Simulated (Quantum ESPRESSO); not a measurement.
# YC₂ seen along its three axes

YC₂, tetragonal, space group I4/mmm (No. 139), a = 3.590 Å and c = 6.110 Å. The picture shows the structure after relaxing cell and atoms with LDA in Quantum ESPRESSO.

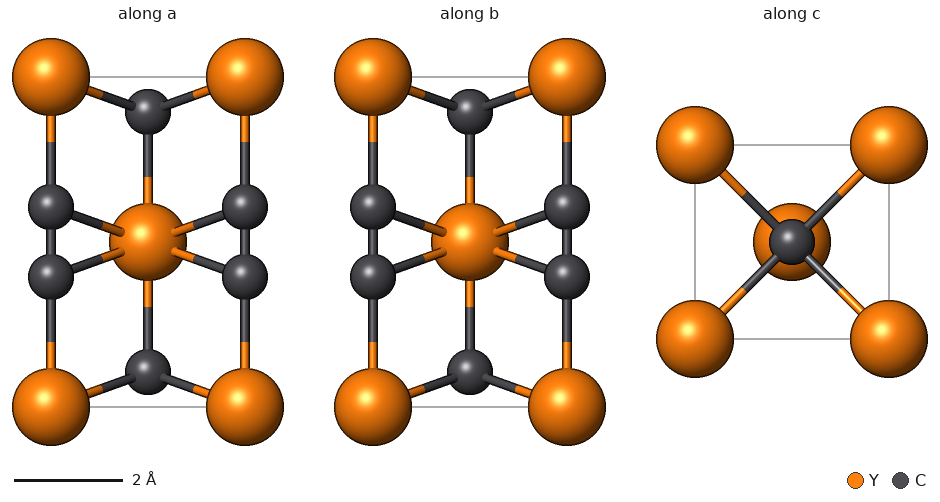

Down c the outline of the cell is a square, 3.59 Å on a side. The other two views show the cell's height c = 6.11 Å.

Atoms that lie behind one another merge in such a view: the 19 balls drawn show at 11 places down a, 11 places down b and 5 places down c.

Run time: 2.1 min on 4 MPI ranks of Arm Neoverse V1, shared host (Quantum ESPRESSO's pw.x, cell relaxation, LDA, YC2, 3 atoms, k-mesh 12×12×12, cutoff 612.3 eV).

[This study's Quantum ESPRESSO runs used version 7.5.]
